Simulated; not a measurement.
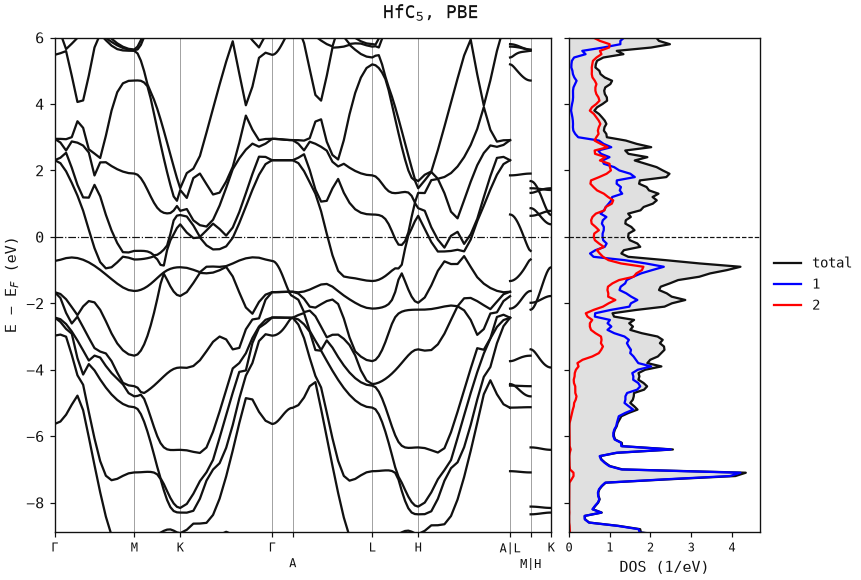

Band structure and density of states. Energies are counted from the Fermi level. The partial curves are projected on Löwdin-orthogonalised atomic shells.

The material is HfC₅, space group P-6m2 (No. 187), 6 atoms in the cell.

Computed with an electronic-structure code: DFT PBE, scalar-relativistic, plane waves, PAW, no spin polarisation, 18×18×4 k mesh, 420 eV cutoff, Gaussian smearing of 0.1 eV.

### Assign each number in the legend. The candidates: C, Hf.

1 is C; 2 is Hf.

### Is there a gap at the Fermi level?

A metal: 2 bands cross the Fermi level along this path.

The structure is an invented one, so it need not be a known or stable phase. Spin-orbit coupling is left out, which matters for Hf.

The PBE single point behind this (6 atoms in its input) took 2.4 min on one thread of AMD EPYC 7R43 (Zen 3), with a peak memory of 0.53 GiB. The host was shared, and the program was a development build.
